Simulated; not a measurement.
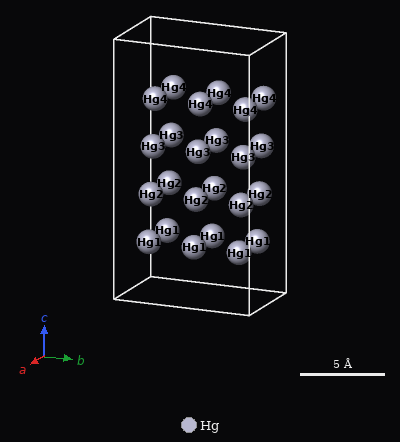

Figure 1. The starting structure (spheres-only view of the 2 × 3 repeat of the cell, with the vacuum cut short, seen slightly off an axis; atoms are numbered from 1 in the order of the input). An atom can appear more than once, as a periodic image.

**Run report: Hg, geometry relaxation (part 1 of 2)**

Hg (slab, 4 atoms in the cell), computed with DFT PBE, scalar-relativistic, plane waves, PAW, no spin polarisation.

The structure derives from a Materials Project entry. The input holds or restrains some coordinates. Forces given for the steps count only the free coordinates. It belongs to a series of runs on one base structure; here: clean surface, atoms relaxed. Figures and captions count atoms from 1; the log counts them from 0 in places.

## Input file
```yaml
crystal:
  lattice:
    - [3.02922201, 0.0, 0.0]
    - [0.26578242, 3.01753968, 0.0]
    - [0.0, 0.0, 29.1194022788]
  atoms:
    - { symbol: Hg, position: [0.61707885, 0.61707885, 0.3434136424] }
    - { symbol: Hg, position: [0.69513142, 0.69513142, 0.4478045475] }
    - { symbol: Hg, position: [0.77318399, 0.77318399, 0.5521954525] }
    - { symbol: Hg, position: [0.85123656, 0.85123656, 0.6565863576] }
basis:
  ecutwfc: 420.0
  fft_grid_basis: typed
kpoints:
  mp_grid: { grid: [9, 9, 1] }
hamiltonian:
  xc: pbe
  pseudopotentials: { kind: paw }
scf:
  occupations: { method: gaussian, width: 0.1 }
output:
  forces: true
  eigenvalues: true
efield:
  axis: 3
  dipole_correction: true
  ramp_width: 0.04
relax:
  adjacent_minimum: "off"
  f_tol: 0.04
  max_steps: 40
  constraints: [{ sites: [0, 1] }]
```

Hardware: 1 thread of Arm Neoverse V1, 112 GiB of memory available, shared host.

Launch command:
```bash
dft run input.yaml --threads 1 --pin off --max-ram 2211MiB --backend cpu --events-out ev --progress --plain --runs-dir out
```

## Output
```
Engine: dft, aarch64-unknown-linux-gnu
Pseudopotentials: kind: paw
Pseudopotential: Hg, paw, valence charge 20, recommended cutoff 420 eV (normal), Hg.paw
Functional definition: PBE
  parameter kappa = 0.804
  parameter beta = 0.06672455060314922
  exchange = pbe_x(kappa = kappa, mu = beta*pi^2/3)
  correlation = pbe_c(beta = beta)
Crystal: 4 atoms, lattice volume = 266.175 Å³
Basis set: ecut = 420 eV, 5165 PW (Γ), exchange–correlation on 48×48×400 points (8 copies of the dense FFT grid, shifted against one another)
Bands: 48, of which v1, the nominal top of the filled ones, is band 40 counted from 1 (39 counted from 0)
Symmetry: 2 space group operations
k-points: 25 of 81 (time reversal used)
Non-local potential: Hg, projectors of the file, l = 0: 3, l = 1: 2, l = 2: 2, l = 3: 1
PAW form: soft (Blöchl's): semilocal exchange-correlation on the pseudo side does not see the compensation charge
PAW one-centre angular grid: Hg, 590 points (default); XC on 64 Gauss nodes
Initial density: superposition of atomic densities (neutral atoms: chi_scale 0, normalization atom), corrected by the library's trained network
Initial wavefunctions: pseudopotential atomic-orbital guess
Functional: x = pbe(κ = 0.804, μ = 0.2195149727645171), c = pbe(β = 0.06672455060314922)
SCF iter   1: F=—  HF=-55253.574386 eV  |F-HF|=—  |Δ(HF+E_count)|=         —  Δρ=9.42e-4  dr2=2.72e-2  ethr=1.77e-3  p=0.000 e·Å  D=3.39e-14 V/Å  ΔV_dip=-0.00 eV  dr2_dipole=8.82e-10  V_vac-E_F(+/−)=4.25/4.25 eV  ⟨swp⟩=10.0  Hψ=5349  notcnv=0  defer=4
efield: sawtooth ramp at fractional position 0.9800 (placed from the atoms, in the widest stretch of the axis that holds none; the zero of the levels goes with the place), width 0.0400; the density the first Hamiltonian is built on has a dipole p = 0.000 e·Å; the dipole correction subtracts the counter field D = 3.39e-14 V/Å, which shifts the + side's vacuum level by -0.00 eV against the − side's; the planar-averaged density in the ramp window peaks in size at 6.9e-6 e/Å³
preconditioner: auto → LDOS  [insulator: Δε(μ)=0.186 eV  Ē_g=10.068 eV  σ=0.100 eV  W_gap=0.52  n_scr=48 (ndim 8)  ℏωp=15.8 eV  f_vac=0.567  D(μ)=1.18/eV (n_scr^D=8)  ε∞_Penn≈3.5  β→1.0]
SCF iter   2: F=—  HF=-55253.574086 eV  |F-HF|=—  |Δ(HF+E_count)|=   3.00e-4  Δρ=8.57e-4  dr2=2.42e-3  ethr=3.40e-5  p=-0.000 e·Å  D=-5.82e-6 V/Å  ΔV_dip=0.00 eV  dr2_dipole=3.56e-9  V_vac-E_F(+/−)=4.17/4.17 eV  ⟨swp⟩=2.1  Hψ=2043  notcnv=0  defer=34
SCF iter   3: F=—  HF=-55253.573810 eV  |F-HF|=—  |Δ(HF+E_count)|=   2.76e-4  Δρ=6.09e-4  dr2=1.53e-3  ethr=3.03e-6  p=0.000 e·Å  D=4.78e-6 V/Å  ΔV_dip=-0.00 eV  dr2_dipole=3.04e-9  V_vac-E_F(+/−)=4.18/4.18 eV  ⟨swp⟩=2.0  Hψ=2088  notcnv=0  defer=34
SCF iter   4: F=—  HF=-55253.573487 eV  |F-HF|=—  |Δ(HF+E_count)|=   3.23e-4  Δρ=2.47e-4  dr2=2.15e-4  ethr=1.91e-6  p=-0.000 e·Å  D=-9.81e-7 V/Å  ΔV_dip=0.00 eV  dr2_dipole=1.01e-10  V_vac-E_F(+/−)=4.18/4.18 eV  ⟨swp⟩=2.0  Hψ=1711  notcnv=0  defer=34
iter 5 did not close the SCF: its close was put off for the readings that it lacked (scf_convergence_deferred on its scf_iter line)
SCF iter   5: F=-55253.573424 eV  HF=-55253.573436 eV  |F-HF|=1.20e-5  |Δ(HF+E_count)|=   5.06e-5  Δρ=5.25e-5  dr2=1.49e-5  ethr=2.69e-7  p=0.000 e·Å  D=1.60e-6 V/Å  ΔV_dip=-0.00 eV  dr2_dipole=1.01e-11  V_vac-E_F(+/−)=4.18/4.18 eV  ⟨swp⟩=2.0  Hψ=1667  notcnv=0  defer=34
SCF iter   6: F=-55253.573434 eV  HF=-55253.573434 eV  |F-HF|=1.73e-7  |Δ(HF+E_count)|=   2.60e-6  Δρ=1.05e-5  dr2=4.46e-7  ethr=1.86e-8  p=-0.000 e·Å  D=-4.56e-7 V/Å  ΔV_dip=0.00 eV  dr2_dipole=3.95e-12  V_vac-E_F(+/−)=4.18/4.18 eV  ⟨swp⟩=10.9  Hψ=5396  notcnv=0
SCF 1 converged in 6 iterations: F = -55253.573434 eV  dr2 = 4.46e-7
  greatest PAW one-centre occupation: 1.000 electrons in one spin orbital (limit 2), on the Hg atom at site 2 (counted from 0), in its partial waves of l = 0
relax step   1: F+E_penalty+E_count = -55253.57343370 eV  Δ(F+E_penalty+E_count) = +0.000e0 eV  max|allowed force component| = 1.646e-1 eV/Å  Δτ_max = 0.0000 Å  (6 SCF iters, dr2 threshold 4.00e-5 eV, accepted)
Initial density: handed on by an earlier stage of this run
Initial wavefunctions: those handed on with the density
iter 1 solved again at ethr=4.65e-5 eV; its pass at ethr=3.10e-3 eV (dr2=3.72e-2 eV) is discarded
SCF iter   1: F=—  HF=-55253.586506 eV  |F-HF|=—  |Δ(HF+E_count)|=         —  Δρ=1.11e-3  dr2=5.46e-3  ethr=4.65e-5  p=0.000 e·Å  D=3.66e-6 V/Å  ΔV_dip=-0.00 eV  dr2_dipole=1.65e-3  V_vac-E_F(+/−)=4.18/4.18 eV  ⟨swp⟩=1.6  Hψ=3753  notcnv=0  defer=57
efield: sawtooth ramp at fractional position 0.9800 (handed on by an earlier solve), width 0.0400; the density the first Hamiltonian is built on has a dipole p = 0.000 e·Å; the dipole correction subtracts the counter field D = 3.66e-6 V/Å, which shifts the + side's vacuum level by -0.00 eV against the − side's; the planar-averaged density in the ramp window peaks in size at 8.4e-6 e/Å³
preconditioner: auto → LDOS  [insulator: Δε(μ)=0.182 eV  Ē_g=10.019 eV  σ=0.100 eV  W_gap=0.55  n_scr=48 (ndim 8)  ℏωp=15.8 eV  f_vac=0.563  D(μ)=1.21/eV (n_scr^D=8)  ε∞_Penn≈3.5  β→1.0]
SCF iter   2: F=—  HF=-55253.588660 eV  |F-HF|=—  |Δ(HF+E_count)|=   2.15e-3  Δρ=1.11e-3  dr2=1.43e-2  ethr=6.83e-6  p=0.010 e·Å  D=6.77e-3 V/Å  ΔV_dip=-0.20 eV  dr2_dipole=2.64e-3  V_vac-E_F(+/−)=3.99/4.19 eV  ⟨swp⟩=2.2  Hψ=2040  notcnv=0  defer=57  recentre
SCF iter   3: F=—  HF=-55253.585986 eV  |F-HF|=—  |Δ(HF+E_count)|=   2.67e-3  Δρ=3.20e-4  dr2=3.35e-4  ethr=6.83e-6  p=0.002 e·Å  D=1.62e-3 V/Å  ΔV_dip=-0.05 eV  dr2_dipole=6.52e-5  V_vac-E_F(+/−)=4.13/4.18 eV  ⟨swp⟩=2.1  Hψ=1961  notcnv=0  defer=57
SCF iter   4: F=—  HF=-55253.585911 eV  |F-HF|=—  |Δ(HF+E_count)|=   7.52e-5  Δρ=5.35e-5  dr2=7.78e-6  ethr=4.19e-7  p=0.003 e·Å  D=2.20e-3 V/Å  ΔV_dip=-0.06 eV  dr2_dipole=2.34e-7  V_vac-E_F(+/−)=4.12/4.18 eV  ⟨swp⟩=2.0  Hψ=1785  notcnv=0  defer=57
iter 5 did not close the SCF: its close was put off until two iterations running show no level that it waits for move by more than its bar (scf_convergence_deferred on its scf_iter line)
SCF iter   5: F=-55253.585913 eV  HF=-55253.585913 eV  |F-HF|=1.10e-8  |Δ(HF+E_count)|=   1.77e-6  Δρ=1.08e-5  dr2=4.44e-7  ethr=2.12e-9  p=0.003 e·Å  D=2.17e-3 V/Å  ΔV_dip=-0.06 eV  dr2_dipole=3.93e-8  V_vac-E_F(+/−)=4.12/4.18 eV  ⟨swp⟩=13.8  Hψ=5651  notcnv=0
iter 6 did not close the SCF: its close was put off until two iterations running show no level that it waits for move by more than its bar (scf_convergence_deferred on its scf_iter line)
SCF iter   6: F=-55253.585913 eV  HF=-55253.585913 eV  |F-HF|=2.08e-8  |Δ(HF+E_count)|=   2.58e-7  Δρ=3.62e-6  dr2=3.95e-8  ethr=5.54e-10  p=0.003 e·Å  D=2.18e-3 V/Å  ΔV_dip=-0.06 eV  dr2_dipole=2.15e-9  V_vac-E_F(+/−)=4.12/4.18 eV  ⟨swp⟩=4.7  Hψ=4441  notcnv=0
SCF iter   7: F=-55253.585913 eV  HF=-55253.585913 eV  |F-HF|=1.35e-9  |Δ(HF+E_count)|=   3.63e-8  Δρ=1.37e-6  dr2=9.74e-9  ethr=4.94e-11  p=0.003 e·Å  D=2.17e-3 V/Å  ΔV_dip=-0.06 eV  dr2_dipole=1.22e-9  V_vac-E_F(+/−)=4.12/4.18 eV  ⟨swp⟩=3.0  Hψ=3407  notcnv=0
SCF 2 converged in 7 iterations: F = -55253.585913 eV  dr2 = 9.74e-9
  greatest PAW one-centre occupation: 1.000 electrons in one spin orbital (limit 2), on the Hg atom at site 1 (counted from 0), in its partial waves of l = 0
relax step   2: F+E_penalty+E_count = -55253.58591318 eV  Δ(F+E_penalty+E_count) = -1.248e-2 eV  max|allowed force component| = 6.109e-2 eV/Å  Δτ_max = 0.1212 Å  (7 SCF iters, dr2 threshold 1.69e-6 eV, accepted)
SCF iter   1: F=—  HF=-55253.590695 eV  |F-HF|=—  |Δ(HF+E_count)|=         —  Δρ=1.47e-3  dr2=8.01e-3  ethr=1.16e-4  p=0.003 e·Å  D=2.17e-3 V/Å  ΔV_dip=-0.06 eV  dr2_dipole=1.78e-3  V_vac-E_F(+/−)=4.09/4.15 eV  ⟨swp⟩=5.7  Hψ=3508  notcnv=0  defer=56
efield: sawtooth ramp at fractional position 0.9800 (handed on by an earlier solve), width 0.0400; the density the first Hamiltonian is built on has a dipole p = 0.003 e·Å; the dipole correction subtracts the counter field D = 2.17e-3 V/Å, which shifts the + side's vacuum level by -0.06 eV against the − side's; the planar-averaged density in the ramp window peaks in size at 4.5e-6 e/Å³
preconditioner: auto → LDOS  [metal: Δε(μ)=0.033 eV  Ē_g=9.966 eV  σ=0.100 eV  W_gap=0.18  n_scr=48 (ndim 8)  ℏωp=15.8 eV  f_vac=0.558  D(μ)=0.94/eV (n_scr^D=6)  β→1.0]
SCF iter   2: F=—  HF=-55253.596048 eV  |F-HF|=—  |Δ(HF+E_count)|=   5.35e-3  Δρ=1.53e-3  dr2=4.58e-2  ethr=1.00e-5  p=0.018 e·Å  D=1.22e-2 V/Å  ΔV_dip=-0.35 eV  dr2_dipole=1.64e-2  V_vac-E_F(+/−)=3.80/4.15 eV  ⟨swp⟩=2.3  Hψ=2384  notcnv=0  defer=56
SCF iter   3: F=—  HF=-55253.590079 eV  |F-HF|=—  |Δ(HF+E_count)|=   5.97e-3  Δρ=2.38e-4  dr2=5.95e-4  ethr=1.00e-5  p=0.003 e·Å  D=2.11e-3 V/Å  ΔV_dip=-0.06 eV  dr2_dipole=2.00e-4  V_vac-E_F(+/−)=4.07/4.13 eV  ⟨swp⟩=2.1  Hψ=1950  notcnv=0  defer=56
SCF iter   4: F=—  HF=-55253.589987 eV  |F-HF|=—  |Δ(HF+E_count)|=   9.18e-5  Δρ=1.26e-4  dr2=1.45e-4  ethr=7.43e-7  p=0.006 e·Å  D=4.14e-3 V/Å  ΔV_dip=-0.12 eV  dr2_dipole=1.62e-6  V_vac-E_F(+/−)=4.03/4.15 eV  ⟨swp⟩=2.0  Hψ=1743  notcnv=0  defer=56
SCF iter   5: F=—  HF=-55253.589961 eV  |F-HF|=—  |Δ(HF+E_count)|=   2.57e-5  Δρ=2.55e-5  dr2=3.31e-6  ethr=1.81e-7  p=0.005 e·Å  D=3.69e-3 V/Å  ΔV_dip=-0.11 eV  dr2_dipole=6.85e-7  V_vac-E_F(+/−)=4.03/4.14 eV  ⟨swp⟩=2.0  Hψ=1710  notcnv=0  defer=56
SCF iter   6: F=—  HF=-55253.589897 eV  |F-HF|=—  |Δ(HF+E_count)|=   6.44e-5  Δρ=9.40e-6  dr2=1.13e-6  ethr=4.14e-9  p=0.006 e·Å  D=3.79e-3 V/Å  ΔV_dip=-0.11 eV  dr2_dipole=1.96e-7  V_vac-E_F(+/−)=4.03/4.14 eV  ⟨swp⟩=2.0  Hψ=1822  notcnv=0  defer=56
iter 7 did not close the SCF: its close was put off until two iterations running show no level that it waits for move by more than its bar (scf_convergence_deferred on its scf_iter line)
SCF iter   7: F=-55253.589897 eV  HF=-55253.589897 eV  |F-HF|=2.84e-8  |Δ(HF+E_count)|=   6.88e-8  Δρ=4.08e-6  dr2=3.82e-8  ethr=1.25e-10  p=0.006 e·Å  D=3.77e-3 V/Å  ΔV_dip=-0.11 eV  dr2_dipole=1.09e-8  V_vac-E_F(+/−)=4.03/4.14 eV  ⟨swp⟩=13.0  Hψ=5636  notcnv=0
iter 8 did not close the SCF: its close was put off until two iterations running show no level that it waits for move by more than its bar (scf_convergence_deferred on its scf_iter line)
SCF iter   8: F=-55253.589897 eV  HF=-55253.589897 eV  |F-HF|=6.64e-9  |Δ(HF+E_count)|=   5.06e-8  Δρ=1.26e-6  dr2=3.45e-9  ethr=4.77e-11  p=0.006 e·Å  D=3.77e-3 V/Å  ΔV_dip=-0.11 eV  dr2_dipole=1.29e-11  V_vac-E_F(+/−)=4.03/4.14 eV  ⟨swp⟩=4.1  Hψ=4142  notcnv=0
SCF iter   9: F=-55253.589897 eV  HF=-55253.589897 eV  |F-HF|=1.46e-11  |Δ(HF+E_count)|=   7.28e-9  Δρ=3.59e-7  dr2=8.22e-10  ethr=4.31e-12  p=0.006 e·Å  D=3.77e-3 V/Å  ΔV_dip=-0.11 eV  dr2_dipole=2.55e-10  V_vac-E_F(+/−)=4.03/4.14 eV  ⟨swp⟩=2.4  Hψ=3370  notcnv=0
SCF 3 converged in 9 iterations: F = -55253.589897 eV  dr2 = 8.22e-10
relax step   3: F+E_penalty+E_count = -55253.58989671 eV  Δ(F+E_penalty+E_count) = -3.984e-3 eV  max|allowed force component| = 2.062e-2 eV/Å  Δτ_max = 0.1467 Å  (9 SCF iters, accepted)
```

Run time: the PBE relaxation behind this (4 atoms in its input) took 1.7 min of wall time on one thread of Arm Neoverse V1. The machine was shared, and the program was a development build.
